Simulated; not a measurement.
# Lattice thermal conductivity of GaN from first principles

GaN (space group P6₃mc, No. 186), a = 3.152 Å and c = 5.138 Å. LDA force constants from the program, at the computed lattice constants; third-order terms from a 3 × 3 × 2 supercell, between atoms up to 3.8 Å apart, 23 × 23 × 13 phonon wavevectors.

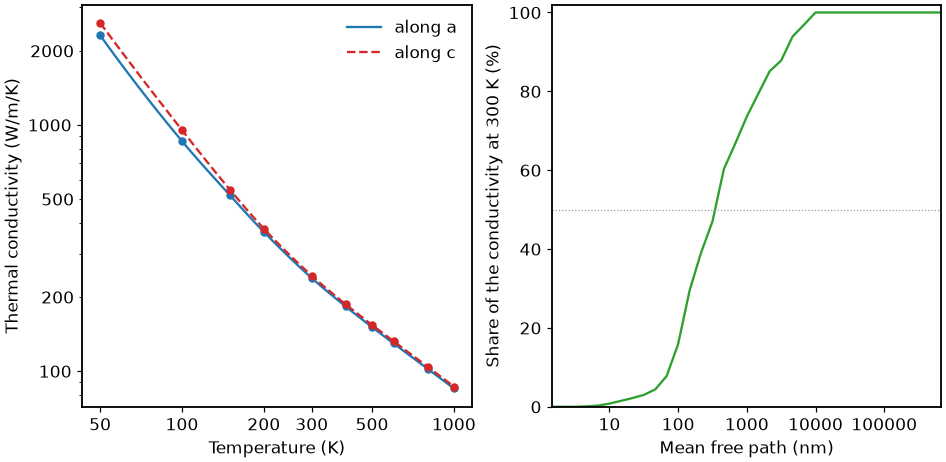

At 300 K the lattice conducts 240 W/m/K along a and 240 W/m/K along c. From 300 K up the conductivity along a falls as T to the power −0.85, near but not exactly 1/T. Half of the heat at 300 K is carried by phonons with mean free paths under 350 nm. A film or grain of 300 nm would therefore conduct clearly worse than the bulk. Steps at the longest paths come from the finite mesh of wavevectors. Heat carried by coherences between modes is counted too, which can flatten the curve where phonons are strongly damped. Three-phonon scattering and scattering by natural isotopes are included in the relaxation-time approximation, which counts normal processes as resistive and so tends to lie low. Four-phonon processes, which would lower the values, aren't included, nor are surfaces and defects, which limit real samples at low temperature.

The run (finite-displacement phonons and thermal conductivity, LDA, GaN, 4 atoms in the unit cell, k-mesh 12×12×4, cutoff 420 eV, q-mesh 6×6×4, third-order supercell 3×3×2, dense mesh 23×23×13) took 24 min on 1 × NVIDIA GB200 with 18 threads of Arm Neoverse V2, shared host.
